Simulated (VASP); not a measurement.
# Neighbours in LaNi₂P₂, shell by shell

LaNi₂P₂ (space group I4/mmm, No. 139); a = 3.953 Å and c = 9.453 Å. The picture shows the structure after relaxing cell and atoms with PBEsol in VASP.

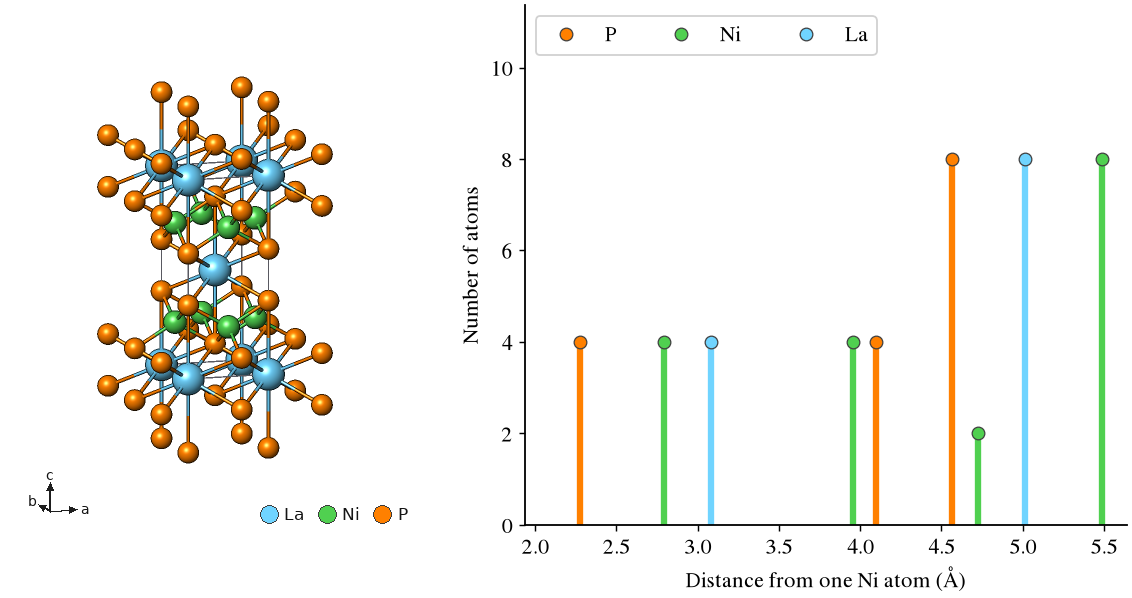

Counting outward from one Ni, the atoms come in shells: 4 P at 2.28 Å, 4 Ni at 2.80 Å, 4 La at 3.08 Å and 4 Ni at 3.95 Å. These are the distances at which a pair distribution function of the crystal peaks. The nearest other Ni atoms lie 2.80 Å away, 1.23 times as far as the first shell.

```
distance (Å)  element  atoms
       2.279        P      4
       2.795       Ni      4
       3.081       La      4
       3.953       Ni      4
       4.100        P      4
       4.563        P      8
       4.727       Ni      2
       5.012       La      8
       5.491       Ni      8
```

Measured cost: 1.8 min on 8 MPI ranks of Intel Xeon Platinum 8488C (Sapphire Rapids), shared host (VASP, cell relaxation, PBEsol, spin-polarised, LaNi2P2, 5 atoms, k-mesh 8×8×8, cutoff 270 eV).
